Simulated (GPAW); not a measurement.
# MgSe (Fm-3m): changed settings of a GW run in GPAW

A base run on MgSe (Fm-3m), then changed inputs.

Method: PBE and many-body steps on it, plane waves, in GPAW 26.7.0.

The database entry behind the starting cell differs from later determinations by our own check (0.1 to 0.3 % short, probably kX units), so it need not match the best structure at ambient conditions.

**1. Starting point**

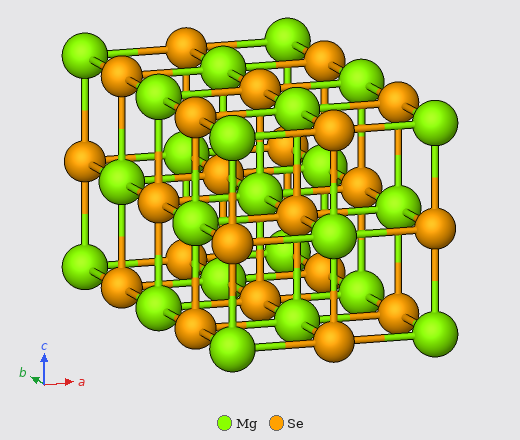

Start, viewed slightly off an axis; magnesium green, selenium orange. 1×2×1 cells are drawn. This picture shows the conventional cell, with its axes. Some periodic images of atoms are drawn too.

Coordinates:

```xyz
2
Lattice="0.0000 2.7255 2.7255 2.7255 0.0000 2.7255 2.7255 2.7255 0.0000" Properties=species:S:1:pos:R:3 pbc="T T T"
Mg    0.0000    0.0000    0.0000
Se    2.7255    2.7255    2.7255
```

The cell and positions come from the Crystallography Open Database and are kept as given unless a step says otherwise.

**2. Base**

This step: GPAW 26.7.0; G0W0 on PBE, plane waves, PAW.

Now the one-shot GW correction: screening in the RPA, then the self-energy of the levels asked for.

run.py reads:

```python
import json
import numpy as np
from gpaw.mpi import world
from gpaw.response.g0w0 import G0W0

gw = G0W0('full.gpw',
    filename='gw',
    kpts=[0, 5],
    bands=(6, 10),
    ecut=125,
    nbands=128,
    integrate_gamma='WS',
    ppa=True)
gw.calculate()
res = {mode: {k: v for k, v in r.items() if k != 'sigma_eskwn'}
       for mode, r in gw.all_results.items()}

if world.rank == 0:
    with open('result.json', 'w') as f:
        json.dump(res, f, default=lambda x: x.tolist())
```

On the command line:

```
mpirun -n 4 gpaw python run.py
```

Numbers of over 12 decimals in the logs are rounded to 6 here.

The log of the run:

```text
Using integrator: PointIntegrator
FrequencyGridDescriptor(from 0.000+0.000j to 0.000+27.211j eV, 2 points)
Nonperiodic BCs:  [False False False]
Using integrator: PointIntegrator
FrequencyGridDescriptor(from 0.000+0.000j to 0.000+27.211j eV, 2 points)
Nonperiodic BCs:  [False False False]
  ___  _ _ _
 |   || | | |
 | | || | | |
 |__ ||_____|
 |___|

BZ k-points: Symmetries present (total): 48

  [... matrices ...]
64 k-points: 4 x 4 x 4 Monkhorst-Pack grid + [1/8,1/8,1/8]
8 k-points in the irreducible part of the Brillouin zone
       k-points in crystal coordinates                weights
   0:     0.00000000    0.00000000    0.00000000          1/64
   1:     0.25000000    0.25000000    0.00000000          6/64
   2:     0.25000000    0.25000000    0.25000000          8/64
   3:     0.50000000    0.25000000   -0.25000000          6/64
   4:     0.50000000    0.25000000    0.25000000         12/64
   5:     0.50000000    0.50000000    0.00000000          3/64
   6:     0.50000000    0.50000000    0.25000000         24/64
   7:     0.50000000    0.50000000    0.50000000          4/64

Distributing spins, k-points and bands (1 x 2 x 4) over 4 processes
Number of blocks: 1

Quasi particle states:
k-points (IBZ indices): [0, 5]
Band range: (6, 10)
  [... matrices ...]
Computational parameters:
Plane wave cut-off: 125 eV
Number of bands: 128
Coulomb cutoff: None
Broadening: 0.1 eV

fxc modes: GW
Kernel: RPA
Using Godby-Needs plasmon-pole approximation:
  Fitting energy: i*E0, E0 = 1.000 Hartree
Summing all q:

Calculating screened Coulomb potential
No Coulomb truncation
FrequencyGridDescriptor(from 0.000+0.000j to 0.000+27.211j eV, 2 points)
Removing empty qpoint cache files...

Calculating chi0 body with:
    Ground state adapter containing:
    Number of spins: 1
    Number of kpoints: 64
    Number of irreducible kpoints: 8
    Number of completely occupied states: 8
    Number of partially occupied states: 8
    Occupied states memory: 0.9765625 M / cpu

    Linear response parametrization:
    q_c: [0.0, 0.0, 0.0]
    Number of frequency points: 2
    Planewave cutoff: 125.0
    Number of bands: 128
    Number of planewaves: 137
    Broadening (eta): 1e-06
    comm.size: 4
    kncomm.size: 4
    blockcomm.size: 1

    Memory estimate of potentially large arrays:
        chi0_wGG: 0.572784 M / cpu
Integrating chi0 body.

Symmetries of q_c:
    Direct symmetries (Uq -> q): 48
    Indirect symmetries (TUq -> q): 0
In total 48 allowed symmetries.

  [... matrices ...]
8 groups of equivalent kpoints. 87.5% reduction.

Integral kind: response function
Integrating chi0 head and wings.

Symmetries of q_c:
    Direct symmetries (Uq -> q): 48
    Indirect symmetries (TUq -> q): 0
In total 48 allowed symmetries.

  [... matrices ...]
8 groups of equivalent kpoints. 87.5% reduction.

Integral kind: response function wings

Calculating chi0 body with:
    Ground state adapter containing:
    Number of spins: 1
    Number of kpoints: 64
    Number of irreducible kpoints: 8
    Number of completely occupied states: 8
    Number of partially occupied states: 8
    Occupied states memory: 0.9765625 M / cpu

    Linear response parametrization:
[... the further q-points ...]

Results:
f:      Occupation numbers
eps:     KS-eigenvalues [eV]
vxc:     KS vxc [eV]
exx:     Exact exchange [eV]
sigma:   Self-energies [eV]
dsigma:  Self-energy derivatives
Z:       Renormalization factors
qp:      QP-energies [eV]

k-point 0 (0): (0.000, 0.000, 0.000)                GW
band       f     eps     vxc     exx   sigma  dsigma       Z      qp
                                                                   GW
   6   1.000   4.958 -15.182 -17.781   1.594  -0.259   0.794   4.160
   7   1.000   4.958 -15.182 -17.781   1.594  -0.259   0.794   4.160
   8   0.000   7.580 -13.074  -8.703  -3.738  -0.227   0.815   8.095
   9   0.000  12.387  -9.471  -4.731  -4.391  -0.237   0.808  12.668

k-point 1 (5): (0.500, 0.500, 0.000)                GW
band       f     eps     vxc     exx   sigma  dsigma       Z      qp
                                                                   GW
   6   1.000   3.175 -13.664 -16.892   1.991  -0.273   0.785   2.203
   7   1.000   3.175 -13.664 -16.892   1.991  -0.273   0.785   2.203
   8   0.000   6.780 -10.812  -6.896  -3.547  -0.227   0.815   7.081
   9   0.000   8.925  -8.576  -4.563  -3.851  -0.221   0.819   9.058
```

Wall time 16 s (4 MPI ranks of Arm Neoverse V2, shared host); peak memory 1 GiB.

Numbers from this step:

```
G0W0 gap on the points computed              : 2.921 eV
least direct G0W0 gap on the computed points : 3.935 eV
Z at the valence top                         : 0.7941
Z at the conduction bottom                   : 0.8152
starting gap on the mesh                     : 1.822 eV
k of the valence top                         : 0, 0, 0
k of the conduction bottom                   : 0.5, 0.5, 0
```

The gap on the mesh goes from 1.82 eV to 2.92 eV, a correction of +1.10 eV.

**3. Treatment of q = 0**

Edit run.py of step 2 so:

```diff
@@ -11,3 +11,3 @@
     nbands=128,
-    integrate_gamma='WS',
+    integrate_gamma='1BZ',
     ppa=True)
```

On the command line:

```
mpirun -n 4 gpaw python run.py
```

The log of the run:

```text
Using integrator: PointIntegrator
FrequencyGridDescriptor(from 0.000+0.000j to 0.000+27.211j eV, 2 points)
Nonperiodic BCs:  [False False False]
Using integrator: PointIntegrator
FrequencyGridDescriptor(from 0.000+0.000j to 0.000+27.211j eV, 2 points)
Nonperiodic BCs:  [False False False]
  ___  _ _ _
 |   || | | |
 | | || | | |
 |__ ||_____|
 |___|

BZ k-points: Symmetries present (total): 48

  [... matrices ...]
64 k-points: 4 x 4 x 4 Monkhorst-Pack grid + [1/8,1/8,1/8]
8 k-points in the irreducible part of the Brillouin zone
       k-points in crystal coordinates                weights
   0:     0.00000000    0.00000000    0.00000000          1/64
   1:     0.25000000    0.25000000    0.00000000          6/64
   2:     0.25000000    0.25000000    0.25000000          8/64
[...]
6:     0.50000000    0.50000000    0.25000000         24/64
   7:     0.50000000    0.50000000    0.50000000          4/64

Distributing spins, k-points and bands (1 x 2 x 4) over 4 processes
Number of blocks: 1

Quasi particle states:
k-points (IBZ indices): [0, 5]
Band range: (6, 10)
  [... matrices ...]
Computational parameters:
Plane wave cut-off: 125 eV
Number of bands: 128
Coulomb cutoff: None
Broadening: 0.1 eV

fxc modes: GW
Kernel: RPA
Using Godby-Needs plasmon-pole approximation:
  Fitting energy: i*E0, E0 = 1.000 Hartree
Summing all q:

Calculating screened Coulomb potential
No Coulomb truncation
FrequencyGridDescriptor(from 0.000+0.000j to 0.000+27.211j eV, 2 points)
Removing empty qpoint cache files...

Calculating chi0 body with:
    Ground state adapter containing:
    Number of spins: 1
    Number of kpoints: 64
    Number of irreducible kpoints: 8
    Number of completely occupied states: 8
    Number of partially occupied states: 8
[...]
Number of frequency points: 2
    Planewave cutoff: 125.0
    Number of bands: 128
    Number of planewaves: 137
    Broadening (eta): 1e-06
    comm.size: 4
    kncomm.size: 4
    blockcomm.size: 1

    Memory estimate of potentially large arrays:
        chi0_wGG: 0.572784 M / cpu
Integrating chi0 body.

Symmetries of q_c:
    Direct symmetries (Uq -> q): 48
    Indirect symmetries (TUq -> q): 0
In total 48 allowed symmetries.

  [... matrices ...]
8 groups of equivalent kpoints. 87.5% reduction.

Integral kind: response function
Integrating chi0 head and wings.

Symmetries of q_c:
    Direct symmetries (Uq -> q): 48
    Indirect symmetries (TUq -> q): 0
In total 48 allowed symmetries.

  [... matrices ...]
8 groups of equivalent kpoints. 87.5% reduction.

Integral kind: response function wings

Calculating chi0 body with:
    Ground state adapter containing:
    Number of spins: 1
    Number of kpoints: 64
    Number of irreducible kpoints: 8
    Number of completely occupied states: 8
    Number of partially occupied states: 8
    Occupied states memory: 0.9765625 M / cpu

    Linear response parametrization:
[... the further q-points ...]

Results:
f:      Occupation numbers
eps:     KS-eigenvalues [eV]
vxc:     KS vxc [eV]
exx:     Exact exchange [eV]
sigma:   Self-energies [eV]
dsigma:  Self-energy derivatives
Z:       Renormalization factors
qp:      QP-energies [eV]

k-point 0 (0): (0.000, 0.000, 0.000)                GW
band       f     eps     vxc     exx   sigma  dsigma       Z      qp
                                                                   GW
   6   1.000   4.958 -15.182 -17.781   1.550  -0.258   0.795   4.124
   7   1.000   4.958 -15.182 -17.781   1.551  -0.258   0.795   4.125
   8   0.000   7.580 -13.074  -8.703  -3.741  -0.226   0.816   8.093
[...]
k-point 1 (5): (0.500, 0.500, 0.000)                GW
band       f     eps     vxc     exx   sigma  dsigma       Z      qp
                                                                   GW
[...]
8   0.000   6.780 -10.812  -6.896  -3.526  -0.225   0.816   7.098
   9   0.000   8.925  -8.576  -4.563  -3.821  -0.219   0.820   9.084
```

It took 2.3 min on 4 MPI ranks; peak memory 1.1 GiB; 9.4 min of CPU time.

Numbers from this step:

- G0W0 gap on the points computed: 2.973 eV
- least direct G0W0 gap on the computed points: 3.969 eV
- Z at the valence top: 0.7951
- Z at the conduction bottom: 0.8162
- starting gap on the mesh: 1.822 eV
- k of the valence top: 0, 0, 0
- k of the conduction bottom: 0.5, 0.5, 0

Against G0W0 in GPAW (4×4×4 mesh, 128 bands, screening to 125 eV, Godby-Needs plasmon pole), the gap moves by +0.052 eV.

**4. Fit frequency of the plasmon pole**

Edit run.py of step 3 so:

```diff
@@ -11,4 +11,5 @@
     nbands=128,
-    integrate_gamma='1BZ',
-    ppa=True)
+    integrate_gamma='WS',
+    ppa=True,
+    E0=50.0)
 gw.calculate()
```

On the command line:

```
mpirun -n 4 gpaw python run.py
```

The log of the run:

```text
Using integrator: PointIntegrator
FrequencyGridDescriptor(from 0.000+0.000j to 0.000+50.000j eV, 2 points)
Nonperiodic BCs:  [False False False]
Using integrator: PointIntegrator
FrequencyGridDescriptor(from 0.000+0.000j to 0.000+50.000j eV, 2 points)
Nonperiodic BCs:  [False False False]
  ___  _ _ _
 |   || | | |
 | | || | | |
 |__ ||_____|
 |___|

BZ k-points: Symmetries present (total): 48

  [... matrices ...]
64 k-points: 4 x 4 x 4 Monkhorst-Pack grid + [1/8,1/8,1/8]
8 k-points in the irreducible part of the Brillouin zone
[...]
GW
   6   1.000   4.958 -15.182 -17.781   1.510  -0.245   0.803   4.084
   7   1.000   4.958 -15.182 -17.781   1.510  -0.245   0.803   4.084
   8   0.000   7.580 -13.074  -8.703  -3.818  -0.216   0.822   8.035
[...]
k-point 1 (5): (0.500, 0.500, 0.000)                GW
band       f     eps     vxc     exx   sigma  dsigma       Z      qp
                                                                   GW
[...]
8   0.000   6.780 -10.812  -6.896  -3.643  -0.214   0.823   7.004
   9   0.000   8.925  -8.576  -4.563  -3.933  -0.209   0.827   8.993
```

Wall time 16 s (4 MPI ranks); peak memory 1 GiB; 64 s of CPU time.

Numbers from this step:

| Item | Value |
| --- | --- |
| G0W0 gap on the points computed | 2.921 eV |
| least direct G0W0 gap on the computed points | 3.951 eV |
| starting gap on the mesh | 1.822 eV |
| k of the valence top | 0, 0, 0 |
| k of the conduction bottom | 0.5, 0.5, 0 |

Against G0W0 in GPAW (4×4×4 mesh, 128 bands, screening to 125 eV, Godby-Needs plasmon pole), the gap moves by −0.0002 eV.

**5. Low response cutoff**

Edit run.py of step 4 so:

```diff
@@ -9,7 +9,6 @@
     bands=(6, 10),
-    ecut=125,
+    ecut=10,
     nbands=128,
     integrate_gamma='WS',
-    ppa=True,
-    E0=50.0)
+    ppa=True)
 gw.calculate()
```

On the command line:

```
mpirun -n 4 gpaw python run.py
```

The log of the run:

```text
Using integrator: PointIntegrator
FrequencyGridDescriptor(from 0.000+0.000j to 0.000+27.211j eV, 2 points)
Nonperiodic BCs:  [False False False]
Using integrator: PointIntegrator
FrequencyGridDescriptor(from 0.000+0.000j to 0.000+27.211j eV, 2 points)
Nonperiodic BCs:  [False False False]
  ___  _ _ _
 |   || | | |
 | | || | | |
 |__ ||_____|
 |___|

BZ k-points: Symmetries present (total): 48

  [... matrices ...]
64 k-points: 4 x 4 x 4 Monkhorst-Pack grid + [1/8,1/8,1/8]
8 k-points in the irreducible part of the Brillouin zone
       k-points in crystal coordinates                weights
   0:     0.00000000    0.00000000    0.00000000          1/64
   1:     0.25000000    0.25000000    0.00000000          6/64
   2:     0.25000000    0.25000000    0.25000000          8/64
[...]
6:     0.50000000    0.50000000    0.25000000         24/64
   7:     0.50000000    0.50000000    0.50000000          4/64

Distributing spins, k-points and bands (1 x 2 x 4) over 4 processes
Number of blocks: 1

Quasi particle states:
k-points (IBZ indices): [0, 5]
Band range: (6, 10)
  [... matrices ...]
Computational parameters:
Plane wave cut-off: 10 eV
Number of bands: 128
Coulomb cutoff: None
Broadening: 0.1 eV

fxc modes: GW
Kernel: RPA
Using Godby-Needs plasmon-pole approximation:
  Fitting energy: i*E0, E0 = 1.000 Hartree
Summing all q:

Calculating screened Coulomb potential
No Coulomb truncation
FrequencyGridDescriptor(from 0.000+0.000j to 0.000+27.211j eV, 2 points)
Removing empty qpoint cache files...

Calculating chi0 body with:
    Ground state adapter containing:
    Number of spins: 1
    Number of kpoints: 64
    Number of irreducible kpoints: 8
    Number of completely occupied states: 8
    Number of partially occupied states: 8
[...]
Number of frequency points: 2
    Planewave cutoff: 10.0
    Number of bands: 128
    Number of planewaves: 1
    Broadening (eta): 1e-06
    comm.size: 4
    kncomm.size: 4
    blockcomm.size: 1

    Memory estimate of potentially large arrays:
        chi0_wGG: 3.0517578125e-05 M / cpu
Integrating chi0 body.

Symmetries of q_c:
    Direct symmetries (Uq -> q): 48
    Indirect symmetries (TUq -> q): 0
In total 48 allowed symmetries.

  [... matrices ...]
8 groups of equivalent kpoints. 87.5% reduction.

Integral kind: response function
Integrating chi0 head and wings.

Symmetries of q_c:
    Direct symmetries (Uq -> q): 48
    Indirect symmetries (TUq -> q): 0
In total 48 allowed symmetries.

  [... matrices ...]
8 groups of equivalent kpoints. 87.5% reduction.

Integral kind: response function wings

Calculating chi0 body with:
    Ground state adapter containing:
    Number of spins: 1
    Number of kpoints: 64
    Number of irreducible kpoints: 8
    Number of completely occupied states: 8
    Number of partially occupied states: 8
    Occupied states memory: 0.9765625 M / cpu

    Linear response parametrization:
[... the further q-points ...]

Results:
f:      Occupation numbers
eps:     KS-eigenvalues [eV]
vxc:     KS vxc [eV]
exx:     Exact exchange [eV]
sigma:   Self-energies [eV]
dsigma:  Self-energy derivatives
Z:       Renormalization factors
qp:      QP-energies [eV]

k-point 0 (0): (0.000, 0.000, 0.000)                GW
band       f     eps     vxc     exx   sigma  dsigma       Z      qp
                                                                   GW
   6   1.000   4.958 -15.182 -17.781   2.410  -0.197   0.835   4.801
   7   1.000   4.958 -15.182 -17.781   2.410  -0.197   0.835   4.801
   8   0.000   7.580 -13.074  -8.703  -2.968  -0.193   0.838   8.756
[...]
k-point 1 (5): (0.500, 0.500, 0.000)                GW
band       f     eps     vxc     exx   sigma  dsigma       Z      qp
                                                                   GW
[...]
8   0.000   6.780 -10.812  -6.896  -2.820  -0.196   0.836   7.696
   9   0.000   8.925  -8.576  -4.563  -3.179  -0.195   0.837   9.624
```

Wall time 9.2 s (4 MPI ranks); peak memory 0.96 GiB; 36 s of CPU time.

This step gave:

| Property | Result |
| --- | --- |
| G0W0 gap on the points computed | 2.896 eV |
| least direct G0W0 gap on the computed points | 3.955 eV |
| Z at the valence top | 0.8351 |
| Z at the conduction bottom | 0.8360 |
| starting gap on the mesh | 1.822 eV |
| k of the valence top | 0, 0, 0 |
| k of the conduction bottom | 0.5, 0.5, 0 |

**6. Fewer bands**

Edit run.py of step 5 so:

```diff
@@ -9,4 +9,4 @@
     bands=(6, 10),
-    ecut=10,
-    nbands=128,
+    ecut=125,
+    nbands=18,
     integrate_gamma='WS',
```

On the command line:

```
mpirun -n 4 gpaw python run.py
```

The log of the run:

```text
Using integrator: PointIntegrator
FrequencyGridDescriptor(from 0.000+0.000j to 0.000+27.211j eV, 2 points)
Nonperiodic BCs:  [False False False]
Using integrator: PointIntegrator
FrequencyGridDescriptor(from 0.000+0.000j to 0.000+27.211j eV, 2 points)
Nonperiodic BCs:  [False False False]
  ___  _ _ _
 |   || | | |
 | | || | | |
 |__ ||_____|
 |___|

BZ k-points: Symmetries present (total): 48

  [... matrices ...]
64 k-points: 4 x 4 x 4 Monkhorst-Pack grid + [1/8,1/8,1/8]
8 k-points in the irreducible part of the Brillouin zone
       k-points in crystal coordinates                weights
   0:     0.00000000    0.00000000    0.00000000          1/64
   1:     0.25000000    0.25000000    0.00000000          6/64
   2:     0.25000000    0.25000000    0.25000000          8/64
[...]
6:     0.50000000    0.50000000    0.25000000         24/64
   7:     0.50000000    0.50000000    0.50000000          4/64

Distributing spins, k-points and bands (1 x 2 x 4) over 4 processes
Number of blocks: 1

Quasi particle states:
k-points (IBZ indices): [0, 5]
Band range: (6, 10)
  [... matrices ...]
Computational parameters:
Plane wave cut-off: 125 eV
Number of bands: 18
Coulomb cutoff: None
Broadening: 0.1 eV

fxc modes: GW
Kernel: RPA
Using Godby-Needs plasmon-pole approximation:
  Fitting energy: i*E0, E0 = 1.000 Hartree
Summing all q:

Calculating screened Coulomb potential
No Coulomb truncation
FrequencyGridDescriptor(from 0.000+0.000j to 0.000+27.211j eV, 2 points)
Removing empty qpoint cache files...

Calculating chi0 body with:
    Ground state adapter containing:
    Number of spins: 1
    Number of kpoints: 64
    Number of irreducible kpoints: 8
    Number of completely occupied states: 8
    Number of partially occupied states: 8
[...]
Number of frequency points: 2
    Planewave cutoff: 125.0
    Number of bands: 18
    Number of planewaves: 137
    Broadening (eta): 1e-06
    comm.size: 4
    kncomm.size: 4
    blockcomm.size: 1

    Memory estimate of potentially large arrays:
        chi0_wGG: 0.572784 M / cpu
Integrating chi0 body.

Symmetries of q_c:
    Direct symmetries (Uq -> q): 48
    Indirect symmetries (TUq -> q): 0
In total 48 allowed symmetries.

  [... matrices ...]
8 groups of equivalent kpoints. 87.5% reduction.

Integral kind: response function
Integrating chi0 head and wings.

Symmetries of q_c:
    Direct symmetries (Uq -> q): 48
    Indirect symmetries (TUq -> q): 0
In total 48 allowed symmetries.

  [... matrices ...]
8 groups of equivalent kpoints. 87.5% reduction.

Integral kind: response function wings

Calculating chi0 body with:
    Ground state adapter containing:
    Number of spins: 1
    Number of kpoints: 64
    Number of irreducible kpoints: 8
    Number of completely occupied states: 8
    Number of partially occupied states: 8
    Occupied states memory: 0.9765625 M / cpu

    Linear response parametrization:
[... the further q-points ...]

Results:
f:      Occupation numbers
eps:     KS-eigenvalues [eV]
vxc:     KS vxc [eV]
exx:     Exact exchange [eV]
sigma:   Self-energies [eV]
dsigma:  Self-energy derivatives
Z:       Renormalization factors
qp:      QP-energies [eV]

k-point 0 (0): (0.000, 0.000, 0.000)                GW
band       f     eps     vxc     exx   sigma  dsigma       Z      qp
                                                                   GW
   6   1.000   4.958 -15.182 -17.781   2.711  -0.246   0.803   5.048
   7   1.000   4.958 -15.182 -17.781   2.711  -0.246   0.803   5.048
   8   0.000   7.580 -13.074  -8.703  -2.798  -0.216   0.823   8.874
[...]
k-point 1 (5): (0.500, 0.500, 0.000)                GW
band       f     eps     vxc     exx   sigma  dsigma       Z      qp
                                                                   GW
[...]
8   0.000   6.780 -10.812  -6.896  -2.616  -0.216   0.822   7.848
   9   0.000   8.925  -8.576  -4.563  -2.868  -0.206   0.829   9.876
```

The job ended after 5.7 s (4 MPI ranks; peak memory 0.9 GiB; 23 s of CPU time).

Numbers from this step:

```yaml
g0w0_gap_on_the_points_computed: 2.800 eV
least_direct_g0w0_gap_on_the_computed_points: 3.826 eV
z_at_the_valence_top: 0.8026
z_at_the_conduction_bottom: 0.8221
starting_gap_on_the_mesh: 1.822 eV
k_of_the_valence_top: 0, 0, 0
k_of_the_conduction_bottom: 0.5, 0.5, 0
```

(Part 1 of 2 ends here.)

[Paths, hosts, dates, memory and timing lines, banners, echoed tables and standing remarks are left out of the program output.]

[Logs are printed without paths, hosts, clocks, repeated set-up lines and the standing remarks that a program may print on its own settings, such as how far it seeks lower states.]

[Runs of the session that timed out or met a known fault of the program may be left out.]

[Hosts, paths, dates, database ids (printed as entryN), source tags and the programs' standing remarks are cut or masked in the printed files.]
